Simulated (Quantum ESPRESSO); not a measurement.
# Fields calculation of Li₂NbP₂ (part 1 of 3)

- system: Li₂NbP₂ (5 atoms in the cell)
- method: Kohn-Sham DFT of a periodic cell, RPBE, JTH 2.0 LDA, no spin polarisation (Quantum ESPRESSO 7.5)

The structure was made by swapping elements on the sites of another compound; it need not be a known phase.

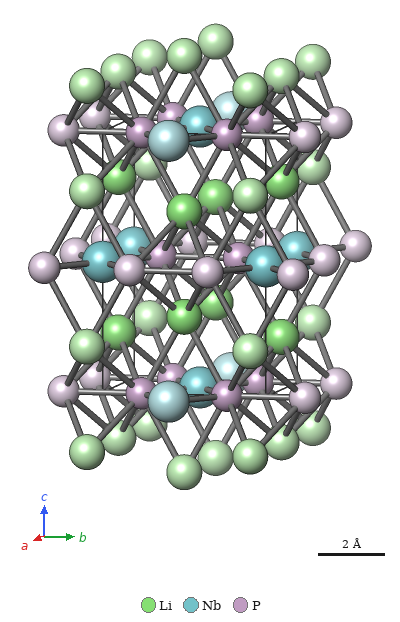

The input geometry (ball-and-stick view of the cell 2 times as large as that of the calculation, set on its symmetry axes, seen slightly off an axis; neighbours outside the cell are drawn fainter). An atom can appear more than once, as a periodic image.

## The input
```
&CONTROL
  calculation = 'scf'
  prefix = 'pwscf'
  outdir = './tmp'
  pseudo_dir = './pseudo'
  tprnfor = .true.
  tstress = .true.
  disk_io = 'low'
/
&SYSTEM
  ibrav = 0
  nat = 5
  ntyp = 3
  ecutwfc = 36
  ecutrho = 216
  nbnd = 22
  input_dft = 'rpbe'
  occupations = 'smearing'
  smearing = 'mp'
  degauss = 0.00734986
/
&ELECTRONS
  conv_thr = 1d-09
  electron_maxstep = 120
  mixing_beta = 0.5
  diago_david_ndim = 3
/
ATOMIC_SPECIES
Li     6.9400 Li.LDA_PW-JTH.UPF
Nb    92.9064 Nb.LDA_PW-JTH.UPF
P     30.9738 P.LDA_PW-JTH.UPF
CELL_PARAMETERS angstrom
  -2.0169318700    2.5805078700    4.0300476700
   2.0169318700   -2.5805078700    4.0300476700
   2.0169318700    2.5805078700   -4.0300476700
ATOMIC_POSITIONS crystal
Li     0.7979905000    0.2979905000    0.5000000000
Li     0.2020095000    0.7020095000    0.5000000000
Nb     0.5000000000    0.5000000000    0.0000000000
P      0.2387031900    0.0000000000    0.2387031900
P      0.7612968100    0.0000000000    0.7612968100
K_POINTS automatic
8 8 8 0 0 0
```

## File pp_density.in
```
&INPUTPP
  prefix = 'pwscf'
  outdir = './tmp'
  filplot = 'density.dat'
  plot_num = 0
/
&PLOT
  nfile = 1
  filepp(1) = 'density.dat'
  iflag = 3
  output_format = 6
  fileout = 'density.cube'
/
```

## File pp_potential.in
```
&INPUTPP
  prefix = 'pwscf'
  outdir = './tmp'
  filplot = 'potential.dat'
  plot_num = 11
/
&PLOT
  nfile = 1
  filepp(1) = 'potential.dat'
  iflag = 3
  output_format = 6
  fileout = 'potential.cube'
/
```

## File pp_potential_ks.in
```
&INPUTPP
  prefix = 'pwscf'
  outdir = './tmp'
  filplot = 'potential_ks.dat'
  plot_num = 1
/
&PLOT
  nfile = 1
  filepp(1) = 'potential_ks.dat'
  iflag = 3
  output_format = 6
  fileout = 'potential_ks.cube'
/
```

Run on 1 thread of Intel Xeon @ 2.50GHz (Skylake/Cascade Lake), 16 GiB of memory available, shared host.

Launch command:
```bash
OMP_NUM_THREADS=1 pw.x -in pw.in > pw.out
OMP_NUM_THREADS=1 pp.x -in pp_density.in > pp_density.out
OMP_NUM_THREADS=1 pp.x -in pp_potential.in > pp_potential.out
OMP_NUM_THREADS=1 pp.x -in pp_potential_ks.in > pp_potential_ks.out
```

## Log
```
This program is part of the open-source Quantum ESPRESSO suite
     for quantum simulation of materials; please cite
         "P. Giannozzi et al., J. Phys.:Condens. Matter 21 395502 (2009);
         "P. Giannozzi et al., J. Phys.:Condens. Matter 29 465901 (2017);
         "P. Giannozzi et al., J. Chem. Phys. 152 154105 (2020);
          URL
     in publications or presentations arising from this work. More details at

     file Li.LDA_PW-JTH.UPF: wavefunction(s)  1S 2S 0S 2P 0P renormalized
     file Nb.LDA_PW-JTH.UPF: wavefunction(s)  5S 5P 4D 0D renormalized
     file P.LDA_PW-JTH.UPF: wavefunction(s)  0S 0P renormalized

     IMPORTANT: XC functional enforced from input :
     Exchange-correlation= RPBE
                           (   1   4  44   4   0   0   0)
     Any further DFT definition will be discarded
     Please, verify this is what you really want

     Message from routine setup:
     using ibrav=0 with symmetry is DISCOURAGED, use correct ibrav instead

     G-vector sticks info
     --------------------
     sticks:   dense  smooth     PW     G-vecs:    dense   smooth      PW
     Sum        1603    1079    379                30281    16597    3451

     Using Slab Decomposition

     bravais-lattice index     =            0
     lattice parameter (alat)  =       9.8135  a.u.
     unit-cell volume          =     566.1913 (a.u.)^3
     number of atoms/cell      =            5
     number of atomic types    =            3
     number of electrons       =        29.00
     number of Kohn-Sham states=           22
     kinetic-energy cutoff     =      36.0000  Ry
     charge density cutoff     =     216.0000  Ry
     scf convergence threshold =      1.0E-09
     mixing beta               =       0.5000
     number of iterations used =            8  plain     mixing
     Exchange-correlation= RPBE
                           (   1   4  44   4   0   0   0)

     celldm(1)=   9.813542  celldm(2)=   0.000000  celldm(3)=   0.000000
     celldm(4)=   0.000000  celldm(5)=   0.000000  celldm(6)=   0.000000

     crystal axes: (cart. coord. in units of alat)
               a(1) = (  -0.388387   0.496911   0.776038 )
               a(2) = (   0.388387  -0.496911   0.776038 )
               a(3) = (   0.388387   0.496911  -0.776038 )

     reciprocal axes: (cart. coord. in units 2 pi/alat)
               b(1) = ( -0.000000  1.006217  0.644298 )
               b(2) = (  1.287377  0.000000  0.644298 )
               b(3) = (  1.287377  1.006217  0.000000 )

     PseudoPot. # 1 for Li read from file:
     Li.LDA_PW-JTH.UPF
     Pseudo is Projector augmented-wave + core cor, Zval =  3.0
     Generated using ATOMPAW code
     Shape of augmentation charge: BESSEL
     Using radial grid of  865 points,  5 beta functions with:
                l(1) =   0
                l(2) =   0
                l(3) =   0
                l(4) =   1
                l(5) =   1
     Q(r) pseudized with 0 coefficients

     PseudoPot. # 2 for Nb read from file:
     Nb.LDA_PW-JTH.UPF
     Pseudo is Projector augmented-wave + core cor, Zval = 13.0
     Generated using ATOMPAW code
     Shape of augmentation charge: BESSEL
     Using radial grid of 1074 points,  6 beta functions with:
                l(1) =   0
                l(2) =   0
                l(3) =   1
                l(4) =   1
                l(5) =   2
                l(6) =   2
     Q(r) pseudized with 0 coefficients

     PseudoPot. # 3 for P  read from file:
     P.LDA_PW-JTH.UPF
     Pseudo is Projector augmented-wave + core cor, Zval =  5.0
     Generated using ATOMPAW code
     Shape of augmentation charge: SINC**2
     Using radial grid of  994 points,  4 beta functions with:
                l(1) =   0
                l(2) =   0
                l(3) =   1
                l(4) =   1
     Q(r) pseudized with 0 coefficients

     atomic species   valence    mass     pseudopotential
     Li                3.00     6.94000     Li( 1.00)
     Nb               13.00    92.90640     Nb( 1.00)
     P                 5.00    30.97380     P ( 1.00)

      8 Sym. Ops., with inversion, found

   Cartesian axes

     site n.     atom                  positions (alat units)
         1        Li     tau(   1) = (  -0.0000000   0.4969106   0.4625042  )
         2        Li     tau(   2) = (   0.3883866   0.0000000   0.3135343  )
         3        Nb     tau(   3) = (   0.0000000   0.0000000   0.7760385  )
         4        P      tau(   4) = (  -0.0000000   0.2372283   0.0000000  )
         5        P      tau(   5) = (   0.0000000   0.7565929   0.0000000  )

     number of k points=    95  Methfessel-Paxton smearing, width (Ry)=  0.0073
                       cart. coord. in units 2pi/alat
        k(    1) = (   0.0000000   0.0000000   0.0000000), wk =   0.0039062
        k(    2) = (   0.1609221   0.1257772   0.0000000), wk =   0.0156250
        k(    3) = (   0.3218442   0.2515543   0.0000000), wk =   0.0156250
        k(    4) = (   0.4827663   0.3773315   0.0000000), wk =   0.0156250
        k(    5) = (  -0.6436885  -0.5031086   0.0000000), wk =   0.0078125
        k(    6) = (   0.1609221   0.0000000   0.0805372), wk =   0.0156250
        k(    7) = (   0.3218442   0.1257772   0.0805372), wk =   0.0312500
        k(    8) = (   0.4827663   0.2515543   0.0805372), wk =   0.0312500
        k(    9) = (   0.6436885   0.3773315   0.0805372), wk =   0.0312500
        k(   10) = (  -0.4827663  -0.5031086   0.0805372), wk =   0.0312500
        k(   11) = (  -0.3218442  -0.3773315   0.0805372), wk =   0.0312500
        k(   12) = (  -0.1609221  -0.2515543   0.0805372), wk =   0.0312500
        k(   13) = (   0.0000000  -0.1257772   0.0805372), wk =   0.0156250
        k(   14) = (   0.3218442   0.0000000   0.1610745), wk =   0.0156250
        k(   15) = (   0.4827663   0.1257772   0.1610745), wk =   0.0312500
        k(   16) = (   0.6436885   0.2515543   0.1610745), wk =   0.0312500
        k(   17) = (   0.8046106   0.3773315   0.1610745), wk =   0.0312500
        k(   18) = (  -0.3218442  -0.5031086   0.1610745), wk =   0.0312500
        k(   19) = (  -0.1609221  -0.3773315   0.1610745), wk =   0.0312500
        k(   20) = (   0.0000000  -0.2515543   0.1610745), wk =   0.0156250
        k(   21) = (   0.1609221  -0.1257772   0.1610745), wk =   0.0312500
        k(   22) = (   0.4827663   0.0000000   0.2416117), wk =   0.0156250
        k(   23) = (   0.6436885   0.1257772   0.2416117), wk =   0.0312500
        k(   24) = (   0.8046106   0.2515543   0.2416117), wk =   0.0312500
        k(   25) = (   0.9655327   0.3773315   0.2416117), wk =   0.0312500
        k(   26) = (  -0.1609221  -0.5031086   0.2416117), wk =   0.0312500
        k(   27) = (   0.0000000  -0.3773315   0.2416117), wk =   0.0156250
        k(   28) = (   0.1609221  -0.2515543   0.2416117), wk =   0.0312500
        k(   29) = (   0.3218442  -0.1257772   0.2416117), wk =   0.0312500
        k(   30) = (  -0.6436885  -0.0000000  -0.3221490), wk =   0.0078125
        k(   31) = (  -0.4827663   0.1257772  -0.3221490), wk =   0.0312500
        k(   32) = (  -0.3218442   0.2515543  -0.3221490), wk =   0.0312500
        k(   33) = (  -0.1609221   0.3773315  -0.3221490), wk =   0.0312500
        k(   34) = (  -1.2873769  -0.5031086  -0.3221490), wk =   0.0078125
        k(   35) = (   0.3218442   0.2515543   0.1610745), wk =   0.0312500
        k(   36) = (   0.4827663   0.3773315   0.1610745), wk =   0.0312500
        k(   37) = (   0.6436885   0.5031086   0.1610745), wk =   0.0156250
        k(   38) = (   0.0000000   0.0000000   0.1610745), wk =   0.0078125
        k(   39) = (   0.4827663   0.2515543   0.2416117), wk =   0.0312500
        k(   40) = (   0.6436885   0.3773315   0.2416117), wk =   0.0312500
        k(   41) = (   0.8046106   0.5031086   0.2416117), wk =   0.0312500
        k(   42) = (  -0.3218442  -0.3773315   0.2416117), wk =   0.0312500
        k(   43) = (   0.0000000  -0.1257772   0.2416117), wk =   0.0156250
        k(   44) = (   0.1609221   0.0000000   0.2416117), wk =   0.0156250
        k(   45) = (   0.6436885   0.2515543   0.3221490), wk =   0.0156250
        k(   46) = (   0.8046106   0.3773315   0.3221490), wk =   0.0312500
        k(   47) = (   0.9655327   0.5031086   0.3221490), wk =   0.0156250
        k(   48) = (  -0.0000000  -0.2515543   0.3221490), wk =   0.0156250
        k(   49) = (   0.1609221  -0.1257772   0.3221490), wk =   0.0312500
        k(   50) = (   0.3218442   0.0000000   0.3221490), wk =   0.0156250
        k(   51) = (  -1.2873769  -0.3773315  -0.2416117), wk =   0.0156250
        k(   52) = (  -1.1264548  -0.2515543  -0.2416117), wk =   0.0312500
        k(   53) = (  -0.9655327  -0.1257772  -0.2416117), wk =   0.0312500
        k(   54) = (  -0.8046106   0.0000000  -0.2416117), wk =   0.0156250
        k(   55) = (  -0.0000000   0.5031086  -0.1610745), wk =   0.0156250
        k(   56) = (  -1.1264548  -0.3773315  -0.1610745), wk =   0.0312500
        k(   57) = (  -0.9655327  -0.2515543  -0.1610745), wk =   0.0312500
        k(   58) = (  -0.8046106  -0.1257772  -0.1610745), wk =   0.0312500
        k(   59) = (  -0.6436885   0.0000000  -0.1610745), wk =   0.0156250
        k(   60) = (   0.0000000   0.3773315  -0.0805372), wk =   0.0156250
        k(   61) = (   0.1609221   0.5031086  -0.0805372), wk =   0.0312500
        k(   62) = (  -0.9655327  -0.3773315  -0.0805372), wk =   0.0312500
        k(   63) = (  -0.8046106  -0.2515543  -0.0805372), wk =   0.0312500
        k(   64) = (  -0.6436885  -0.1257772  -0.0805372), wk =   0.0312500
        k(   65) = (  -0.4827663   0.0000000  -0.0805372), wk =   0.0156250
        k(   66) = (   0.0000000   0.2515543   0.0000000), wk =   0.0078125
        k(   67) = (   0.1609221   0.3773315   0.0000000), wk =   0.0156250
        k(   68) = (   0.3218442   0.5031086   0.0000000), wk =   0.0156250
        k(   69) = (  -0.8046106  -0.3773315   0.0000000), wk =   0.0156250
        k(   70) = (  -0.6436885  -0.2515543   0.0000000), wk =   0.0156250
        k(   71) = (  -0.4827663  -0.1257772   0.0000000), wk =   0.0156250
        k(   72) = (  -0.3218442   0.0000000   0.0000000), wk =   0.0078125
        k(   73) = (   0.6436885   0.5031086   0.3221490), wk =   0.0078125
        k(   74) = (   0.0000000   0.0000000   0.3221490), wk =   0.0078125
        k(   75) = (  -0.0000000  -0.1257772   0.4026862), wk =   0.0156250
        k(   76) = (   0.1609221   0.0000000   0.4026862), wk =   0.0156250
        k(   77) = (  -1.2873769  -0.2515543  -0.1610745), wk =   0.0156250
        k(   78) = (  -1.1264548  -0.1257772  -0.1610745), wk =   0.0312500
        k(   79) = (  -0.9655327   0.0000000  -0.1610745), wk =   0.0156250
        k(   80) = (  -0.0000000   0.6288858  -0.0805372), wk =   0.0156250
        k(   81) = (  -1.1264548  -0.2515543  -0.0805372), wk =   0.0312500
        k(   82) = (  -0.9655327  -0.1257772  -0.0805372), wk =   0.0312500
        k(   83) = (  -0.8046106   0.0000000  -0.0805372), wk =   0.0156250
        k(   84) = (   0.0000000   0.5031086   0.0000000), wk =   0.0078125
        k(   85) = (   0.1609221   0.6288858   0.0000000), wk =   0.0156250
        k(   86) = (  -0.9655327  -0.2515543   0.0000000), wk =   0.0156250
        k(   87) = (  -0.8046106  -0.1257772   0.0000000), wk =   0.0156250
        k(   88) = (  -0.6436885   0.0000000   0.0000000), wk =   0.0078125
        k(   89) = (  -0.0000000   0.0000000   0.4832235), wk =   0.0078125
        k(   90) = (  -1.2873769  -0.1257772  -0.0805372), wk =   0.0156250
        k(   91) = (  -1.1264548  -0.0000000  -0.0805372), wk =   0.0156250
        k(   92) = (  -0.0000000   0.7546629  -0.0000000), wk =   0.0078125
        k(   93) = (  -1.1264548  -0.1257772  -0.0000000), wk =   0.0156250
        k(   94) = (  -0.9655327  -0.0000000  -0.0000000), wk =   0.0078125
        k(   95) = (  -1.2873769  -1.0062172  -0.6442980), wk =   0.0039062

     Dense  grid:    30281 G-vectors     FFT dimensions: (  45,  45,  45)

     Smooth grid:    16597 G-vectors     FFT dimensions: (  40,  40,  40)

     Check: negative core charge=   -0.000006

     Initial potential from superposition of free atoms

     starting charge      28.9886, renormalised to      29.0000

     negative rho (up, down):  2.862E-04 0.000E+00
     Starting wfcs are   52 randomized atomic wfcs

     Self-consistent Calculation

     iteration #  1     ecut=    36.00 Ry     beta= 0.50
     Davidson diagonalization with overlap
     ethr =  1.00E-02,  avg # of iterations =  3.7

     negative rho (up, down):  9.289E-04 0.000E+00

     total energy              =    -476.02255234 Ry
     estimated scf accuracy    <       0.49372469 Ry

     iteration #  2     ecut=    36.00 Ry     beta= 0.50
     Davidson diagonalization with overlap
     ethr =  1.70E-03,  avg # of iterations =  3.3

     negative rho (up, down):  9.399E-04 0.000E+00

     total energy              =    -476.00393832 Ry
     estimated scf accuracy    <       1.41479808 Ry

     iteration #  3     ecut=    36.00 Ry     beta= 0.50
     Davidson diagonalization with overlap
     ethr =  1.70E-03,  avg # of iterations =  2.4

     negative rho (up, down):  1.185E-03 0.000E+00

     total energy              =    -476.21836955 Ry
     estimated scf accuracy    <       0.04546144 Ry

     iteration #  4     ecut=    36.00 Ry     beta= 0.50
     Davidson diagonalization with overlap
     ethr =  1.57E-04,  avg # of iterations =  3.3

     negative rho (up, down):  1.490E-03 0.000E+00

     total energy              =    -476.22305196 Ry
     estimated scf accuracy    <       0.00541293 Ry

     iteration #  5     ecut=    36.00 Ry     beta= 0.50
     Davidson diagonalization with overlap
     ethr =  1.87E-05,  avg # of iterations =  3.4

     negative rho (up, down):  1.522E-03 0.000E+00

     total energy              =    -476.22399180 Ry
     estimated scf accuracy    <       0.00083569 Ry

     iteration #  6     ecut=    36.00 Ry     beta= 0.50
     Davidson diagonalization with overlap
     ethr =  2.88E-06,  avg # of iterations =  2.9

     negative rho (up, down):  1.545E-03 0.000E+00

     total energy              =    -476.22411139 Ry
     estimated scf accuracy    <       0.00002775 Ry

     iteration #  7     ecut=    36.00 Ry     beta= 0.50
     Davidson diagonalization with overlap
     ethr =  9.57E-08,  avg # of iterations =  3.0

     negative rho (up, down):  1.554E-03 0.000E+00

     total energy              =    -476.22411950 Ry
     estimated scf accuracy    <       0.00001171 Ry

     iteration #  8     ecut=    36.00 Ry     beta= 0.50
     Davidson diagonalization with overlap
     ethr =  4.04E-08,  avg # of iterations =  2.3

     negative rho (up, down):  1.555E-03 0.000E+00

     total energy              =    -476.22412131 Ry
     estimated scf accuracy    <       0.00000137 Ry

     iteration #  9     ecut=    36.00 Ry     beta= 0.50
     Davidson diagonalization with overlap
     ethr =  4.71E-09,  avg # of iterations =  2.1

     negative rho (up, down):  1.555E-03 0.000E+00

     total energy              =    -476.22412154 Ry
     estimated scf accuracy    <       0.00000003 Ry

     iteration # 10     ecut=    36.00 Ry     beta= 0.50
     Davidson diagonalization with overlap
     ethr =  8.76E-11,  avg # of iterations =  3.0

     negative rho (up, down):  1.555E-03 0.000E+00

     total energy              =    -476.22412155 Ry
     estimated scf accuracy    <          4.3E-09 Ry
```

Timing: the Quantum ESPRESSO run behind this (5 atoms in its input) needed 2 min of wall time on one thread of Intel Xeon Platinum 8259CL (Skylake/Cascade Lake). The machine was shared with other jobs, which can slow a run.
